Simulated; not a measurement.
# Angle-resolved view of monolayer GaS, strain +4 %, part 2 of 3

Aim: the bands that angle-resolved photoemission would see on monolayer GaS, strain +4 %, and the vacuum level.

DFT, PBEsol, plane-wave PAW, scalar-relativistic; PAW set soft_1.

So far, gap on the k-mesh (eV): step 2 (the crystal that the slab is cut from) 1.46.

### 4. Bands by layer

The main run: bands along the zone's path, the projected DOS and the planar potential.

input.yaml

```yaml
crystal:
  lattice:
    - [3.7284000002, 0.0, 0.0]
    - [-1.8642000001, 3.2288891157, 0.0]
    - [0.0, 0.0, 19.65]
  atoms:
    - { symbol: S, position: [0.6666666667, 0.3333333333, 0.6127639718] }
    - { symbol: Ga, position: [0.3333333333, 0.6666666667, 0.5617819742] }
    - { symbol: Ga, position: [0.3333333333, 0.6666666667, 0.4382180258] }
    - { symbol: S, position: [0.6666666667, 0.3333333333, 0.3872360282] }
kpoints:
  mp_grid: { grid: [12, 12, 1] }
scf:
  occupations: { method: fermi_dirac, width: 0.02 }
  n_extra_bands: 8
hamiltonian:
  xc: pbesol
  pseudopotentials: { kind: paw, paw: { folder: soft_1 }, xc_functional: pbe }
output:
  forces: true
  write_potential: true
  volumetric_format: []
  dos:
    projected: true
    de: 0.05
    e_range: [-30, 12]
    method: { smearing: { sigma: 0.12, scheme: gaussian } }
  eigenstates:
    kpoints:
      - [0.33333333, 0.33333333, 0.0]
      - [0.31666667, 0.31666667, 0.0]
      - [0.3, 0.3, 0.0]
      - [0.28333333, 0.28333333, 0.0]
      - [0.26666667, 0.26666667, 0.0]
      - [0.25, 0.25, 0.0]
      # [... 40 more points ...]
      - [0.36666667, 0.26666667, 0.0]
      - [0.35, 0.3, 0.0]
    e_range: [-8.0, 6.0]
    unfold:
      supercell_matrix: [[1, 0, 0], [0, 1, 0], [0, 0, 1]]
      layers:
        axis: 3
        edges: [0.183674, 0.445654, 0.554346, 0.558418, 0.816326]
```

Launch:

```sh
dft run input.yaml --threads 4 --pin off --max-ram 11264MiB --backend cpu --events-out ev --progress --plain --runs-dir out
```

Numbers of over 12 decimals in the logs are rounded to 6 here.

What it wrote:

```text
[...]
Crystal: 4 atoms, lattice volume = 236.558 Å³
Basis set: ecut = 420 eV, 4673 PW (Γ), exchange–correlation on 50×50×270 points (8 copies of the dense FFT grid, shifted against one another)
Bands: 27, of which v1, the nominal top of the filled ones, is band 19 counted from 1 (18 counted from 0)
Symmetry: 12 space group operations
[...]
k-points: 19 of 144 (time reversal used)
[...]
SCF iter   1: F=—  HF=-9259.126088 eV  |F-HF|=—  |Δ(HF+E_count)|=         —  Δρ=2.55e-2  dr2=1.72e0  ethr=3.10e-3  ⟨swp⟩=8.5  Hψ=2996  notcnv=0
[...]
SCF iter   8: F=-9258.678577 eV  HF=-9258.678577 eV  |F-HF|=1.01e-8  |Δ(HF+E_count)|=   1.80e-6  Δρ=3.08e-6  dr2=2.61e-8  ethr=2.63e-10  ⟨swp⟩=17.9  Hψ=4935  notcnv=0
SCF 1 converged in 8 iterations: F = -9258.678577 eV  dr2 = 2.61e-8
[...]
SCF converged after 8 iterations
Free energy (F): -9258.678577 eV
[...]
Internal energy: -9258.678577 eV  (E = F + TS)
E sigma→0 (E₀):  -9258.678577 eV
Fermi energy:    -0.869501 eV
[...]
--- Forces (eV/Å), atoms counted from 1 ---
  atom   1  S      0.00000000    -0.00000000     0.05654474
  atom   2  Ga     0.00000000    -0.00000000     0.03755597
  atom   3  Ga     0.00000000    -0.00000000    -0.03755597
  atom   4  S      0.00000000    -0.00000000    -0.05654474
  max |Σ_I F_I| component: 1.43e-16 eV/Å
--- Band table (eV; the first three rows and the last of 19) ---
  k-point 0: bands = [... 15 lower, -3.1186, -2.9910, -2.9910, -1.8393, -0.0968, 1.0465, 2.8614, 2.8614, ... 4 higher]
  k-point 1: bands = [... 15 lower, -3.4158, -3.2212, -3.0798, -1.7359, 0.3374, 1.3816, 2.5816, 3.0068, ... 4 higher]
  k-point 2: bands = [... 15 lower, -3.9461, -3.4783, -3.3049, -1.7024, 0.9839, 1.4786, 2.7000, 3.3406, ... 4 higher]
  k-point 18: bands = [... 15 lower, -5.6170, -4.0411, -3.3184, -3.1927, 1.0130, 2.0103, 3.2363, 4.2395, ... 4 higher]
```

Run time: 8.7 s. Hardware: 4 threads of Arm Neoverse V2, shared host; peak memory 0.56 GiB; 34 s of CPU time.

Numbers from this step:

* free energy: -9258.6786 eV
* Fermi energy: -0.8695 eV
* gap on the k-mesh: 1.591 eV
* share of occupied states in no projected shell: 0.0031 of the occupied states in the window
* ionisation potential, upper face: 6.028 eV
* upper vacuum level less the lowest empty level (Kohn–Sham affinity): 4.437 eV
* ionisation potential, lower face: 6.028 eV

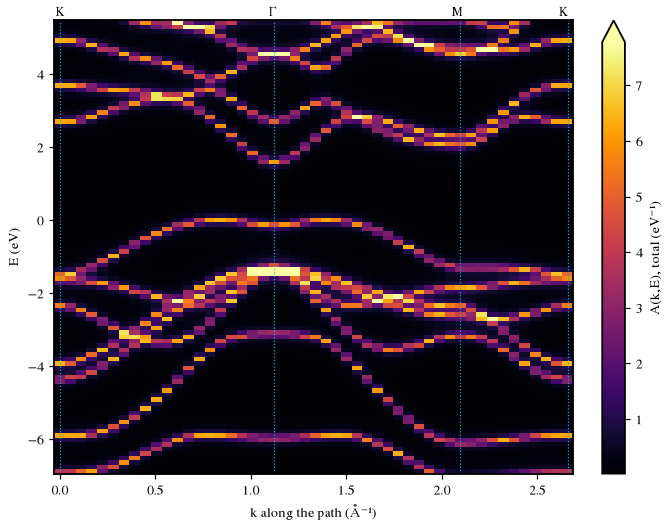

A(k,E), total over k along the path and E. Zero: valence-band maximum.

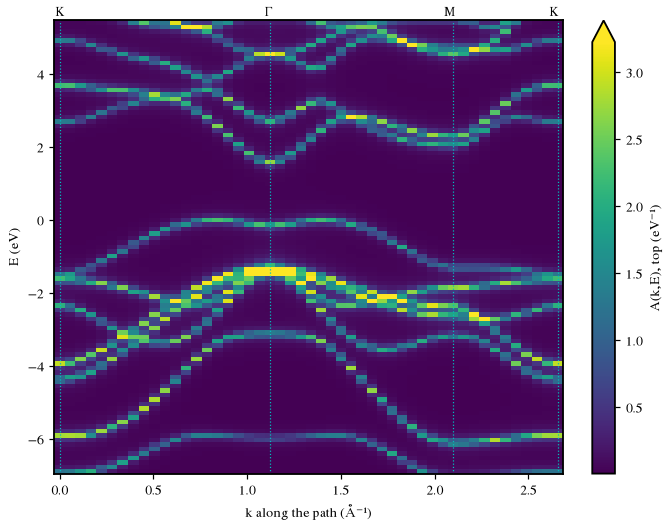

A(k,E), top over k along the path and E. Zero: valence-band maximum.

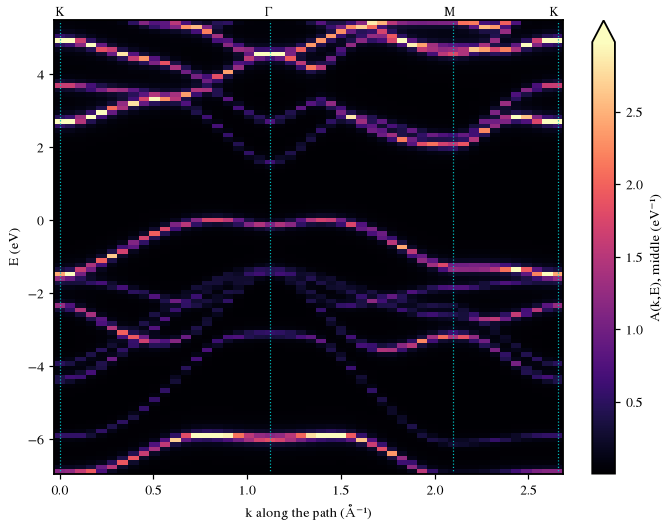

A(k,E), middle over k along the path and E. Zero: valence-band maximum.

Peaks of A(k,E) at the labelled points: for each region the eleven nearest the zero at most, each over 6 % of that point's highest, and the highest may be left out; weight and spread sum the levels within three half widths or 0.3 eV, so near peaks share levels. Peaks of the spectral function, the first 40 of 80 rows:

| point | weight on | E (eV) | A (1/eV) | weight near the peak | rms spread of levels (eV) |
| --- | --- | --- | --- | --- | --- |
| K | total | -5.9 | 6.347 | 1 | 0 |
| K | total | -4.36 | 6.467 | 1 | 0 |
| K | total | -3.92 | 6.325 | 1 | 0 |
| K | total | -2.36 | 6.255 | 1 | 0 |
| K | total | -1.62 | 7.197 | 2 | 0.063 |
| K | total | -1.5 | 7.203 | 2 | 0.063 |
| K | total | 2.7 | 6.376 | 1 | 0 |
| K | total | 3.7 | 6.401 | 1 | 0 |
| K | total | 4.92 | 6.32 | 1 | 0 |
| K | top | -5.9 | 2.841 | 0.448 | 0 |
| K | top | -4.36 | 2.683 | 0.414 | 0 |
| K | top | -3.92 | 2.874 | 0.455 | 0 |
| K | top | -2.36 | 2.328 | 0.372 | 0 |
| K | top | -1.62 | 2.932 | 0.666 | 0.06 |
| K | top | -1.5 | 1.835 | 0.666 | 0.06 |
| K | top | 2.7 | 1.36 | 0.213 | 0 |
| K | top | 3.7 | 2.273 | 0.356 | 0 |
| K | top | 4.92 | 1.349 | 0.212 | 0 |
| K | middle | -5.9 | 0.542 | 0.085 | 0 |
| K | middle | -4.36 | 0.967 | 0.15 | 0 |
| K | middle | -3.92 | 0.468 | 0.072 | 0 |
| K | middle | -2.36 | 1.418 | 0.226 | 0 |
| K | middle | -1.5 | 3.443 | 0.631 | 0.046 |
| K | middle | 2.7 | 3.47 | 0.545 | 0 |
| K | middle | 3.7 | 1.649 | 0.256 | 0 |
| K | middle | 4.92 | 3.5 | 0.556 | 0 |
| Γ | total | -5.96 | 6.141 | 1 | 0 |
| Γ | total | -3.12 | 6.378 | 1 | 0 |
| Γ | total | -1.42 | 14.27 | 4 | 0.064 |
| Γ | total | -1.3 | 14.4 | 4 | 0.064 |
| Γ | total | -0.14 | 6.184 | 1 | 0 |
| Γ | total | 1.6 | 6.267 | 1 | 0 |
| Γ | total | 2.74 | 6.361 | 1 | 0 |
| Γ | total | 4.56 | 12.38 | 2 | 0 |
| Γ | top | -5.96 | 1.236 | 0.201 | 0 |
| Γ | top | -3.12 | 2.57 | 0.403 | 0 |
| Γ | top | -1.42 | 6.663 | 1.885 | 0.064 |
| Γ | top | -1.3 | 6.848 | 1.885 | 0.064 |
| Γ | top | -0.14 | 2.321 | 0.375 | 0 |
| Γ | top | 1.6 | 2.746 | 0.438 | 0 |

The DOS has structure finer than the step of the table below, so its rows give means over 2 eV, whole bins alone (the curve runs from -16.5 to 5.44 eV). Peaks (eV: height): total -14.4: 42.5, 5.3: 7.88; S 3p -6.0: 1.53, -3.4: 2.67, -1.9: 4.27, -0.1: 1.43; Ga 4p -3.4: 1.30, 2.7: 1.47, 4.7: 2.44, 5.3: 4.10; S 3s -14.6: 1.06, -11.9: 3.10; Ga 4s -6.9: 1.36, -6.0: 1.53, 2.6: 0.859, 3.3: 0.866.

The DOS by E, zero at the valence-band maximum; means over each step; values in states/eV/cell:

| E (eV) | total | S 3p | Ga 4p | S 3s | Ga 4s | Ga 3d |
| --- | --- | --- | --- | --- | --- | --- |
| -14 | 10.2 | 0.0255 | 0.0531 | 0.239 | 0.0493 | 9.78 |
| -12 | 1.85 | 0.0189 | 0.339 | 1.18 | 0.127 | 0.185 |
| -10 | 0 | 0 | 0 | 0 | 0 | 0 |
| -8 | 0.0971 | 0.0352 | 0.00495 | 0.00146 | 0.0544 | 2.3e-4 |
| -6 | 1.53 | 0.582 | 0.190 | 0.104 | 0.634 | 0.00526 |
| -4 | 1.58 | 0.965 | 0.407 | 0.0623 | 0.130 | 0.00585 |
| -2 | 3.14 | 2.41 | 0.586 | 0.0407 | 0.0725 | 0.0132 |
| 0 | 0.650 | 0.428 | 0.138 | 0.00444 | 0.0653 | 0.00196 |
| 2 | 1.17 | 0.329 | 0.411 | 0.101 | 0.240 | 0.00190 |
| 4 | 2.06 | 0.446 | 0.902 | 0.114 | 0.343 | 0.00174 |

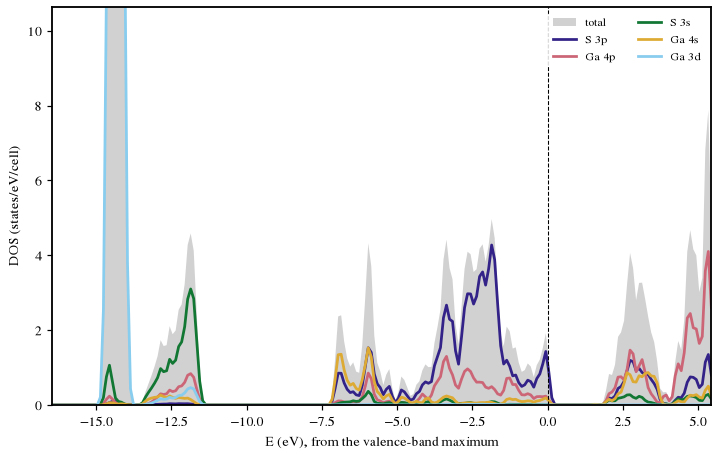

DOS, plotted against E. The peaks of deep states run off the scale.

Simulated valence spectra by photon energy, shown to 13 eV, since a deeper line would dwarf them at some energies; the 100 % can be that line's tail at the edge; this run's widths, added to any smearing of the DOS itself: Gaussian 0.35 eV, Lorentzian 0.2 eV. Table of intensity by binding energy, zero at the valence-band maximum; values in % of the maximum within 13 eV:

| binding energy (eV) | 21.2 eV | 40.8 eV | 1486.7 eV | 8047.8 eV |
| --- | --- | --- | --- | --- |
| -1 | 1.28 | 1.21 | 0.731 | 0.448 |
| 0 | 22.3 | 17.9 | 9.84 | 7.20 |
| 1 | 28.7 | 22.9 | 14.1 | 10.8 |
| 2 | 99.7 | 77.5 | 36.8 | 16.1 |
| 3 | 63.3 | 50.3 | 27.7 | 16.4 |
| 4 | 24.7 | 21.6 | 13.8 | 11.6 |
| 5 | 10.3 | 11.4 | 8.95 | 11.0 |
| 6 | 29.4 | 37.0 | 35.2 | 52.3 |
| 7 | 14.2 | 19.5 | 20.6 | 35.3 |
| 8 | 0.799 | 2.08 | 1.88 | 1.63 |
| 9 | 0.370 | 2.11 | 1.88 | 1.02 |
| 10 | 0.235 | 3.14 | 2.85 | 1.43 |
| 11 | - | 7.95 | 7.51 | 5.17 |
| 12 | - | 97.4 | 97.5 | 97.3 |

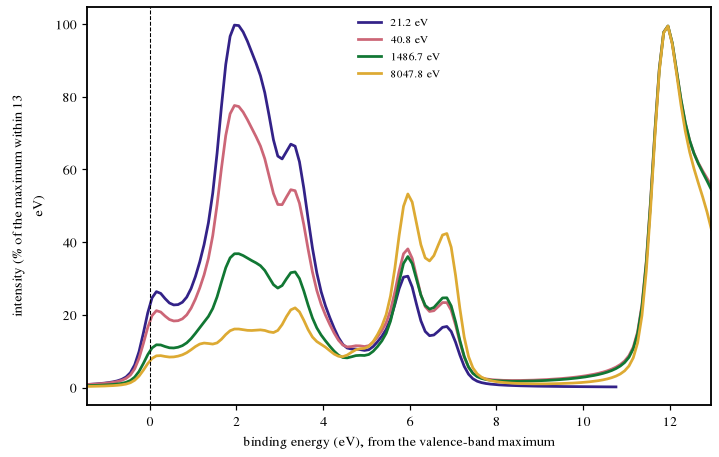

Intensity against binding energy.

Maxima picked by a test of local sharpness, so broad peaks and shoulders can be missing; peaks within 0.45 eV of a curve's cut are left out. Valence peaks, by row:

| photon energy (eV) | binding energy (eV) | height (% of the maximum within 13 eV) | main shell | its share (%) |
| --- | --- | --- | --- | --- |
| 21.2 | 6.832 | 16.93 | S 3p | 93.84 |
| 21.2 | 5.932 | 31.01 | S 3p | 86.63 |
| 21.2 | 3.282 | 67.25 | S 3p | 87.98 |
| 21.2 | 1.982 | 100 | S 3p | 95.28 |
| 21.2 | 0.182 | 26.49 | S 3p | 92.75 |
| 40.8 | 14.33 | 1487 | Ga 3d | 99.16 |
| 40.8 | 11.93 | 100 | S 3s | 69.87 |
| 40.8 | 6.832 | 23.61 | S 3p | 50.46 |
| 40.8 | 5.932 | 38.34 | S 3p | 52.55 |
| 40.8 | 3.282 | 54.73 | S 3p | 81.06 |
| 40.8 | 1.982 | 77.78 | S 3p | 91.86 |
| 40.8 | 0.182 | 21.24 | S 3p | 86.73 |
| 1487 | 14.33 | 1297 | Ga 3d | 99.04 |
| 1487 | 11.93 | 100 | S 3s | 70.78 |
| 1487 | 6.832 | 24.95 | Ga 4s | 66.04 |
| 1487 | 5.932 | 36.07 | Ga 4s | 48.36 |
| 1487 | 3.332 | 32.02 | S 3p | 55.68 |
| 1487 | 1.982 | 36.92 | S 3p | 78.26 |
| 1487 | 0.182 | 11.85 | S 3p | 62.89 |
| 8048 | 14.38 | 170.2 | Ga 3d | 89.68 |
| 8048 | 11.93 | 100 | S 3s | 87.68 |
| 8048 | 6.832 | 42.76 | Ga 4s | 89.38 |
| 8048 | 5.982 | 53.38 | Ga 4s | 76.13 |
| 8048 | 3.332 | 22 | Ga 4s | 36.33 |
| 8048 | 1.982 | 16.15 | S 3p | 48.07 |
| 8048 | 0.232 | 8.825 | Ga 4s | 60.53 |

The planar mean, electrostatic potential oscillates, so the rows of the table below give means over windows of 1 Å about each position, cut where the curve ends. Its maxima inside the range that stand out by 2 % of the span (Å: eV): 8.7: 1.96, 9.9: 2.80, 10.9: 1.96. Its minima: 7.9: -7.58, 9.2: 0.468, 10.5: 0.468, 11.8: -7.58.

From the valence-band maximum. Planar mean, electrostatic potential against z; means over each step:

| z (Å) | planar mean, electrostatic potential (eV) |
| --- | --- |
| 0 | 6.03 |
| 1 | 6.03 |
| 2 | 6.03 |
| 3 | 6.03 |
| 4 | 6.03 |
| 5 | 6.01 |
| 6 | 5.62 |
| 7 | -0.231 |
| 8 | -4.87 |
| 9 | 1.19 |
| 10 | 1.86 |
| 11 | 0.327 |
| 12 | -5.81 |
| 13 | 3.08 |
| 14 | 5.89 |
| 15 | 6.02 |
| 16 | 6.03 |
| 17 | 6.03 |
| 18 | 6.03 |
| 19 | 6.03 |

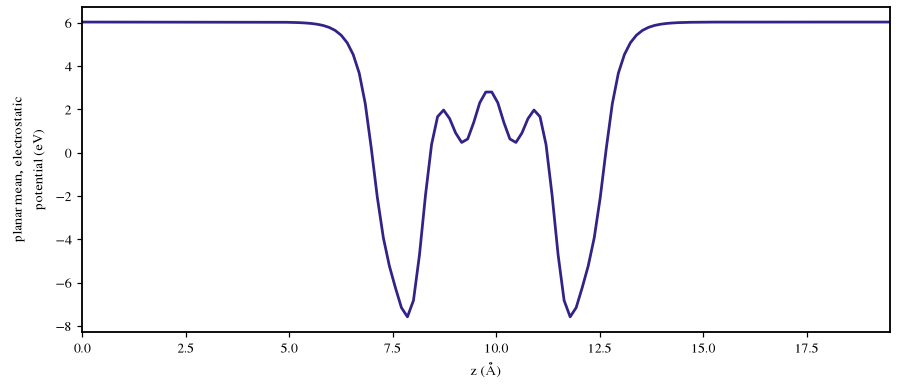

Planar mean, electrostatic potential, plotted against z.

(Continued in part 3 of 3.)

[Logs are printed without paths, hosts, clocks, repeated set-up lines and the standing remarks that a program may print on its own settings, such as how far it seeks lower states.]

[Hosts, paths, dates, database ids (printed as entryN), source tags and the programs' standing remarks are cut or masked in the printed files.]

[Maps of the electrostatic potential energy from the program leave out the sawtooth potential of an applied field or a dipole correction, so their vacuum need not be flat; work functions include it.]
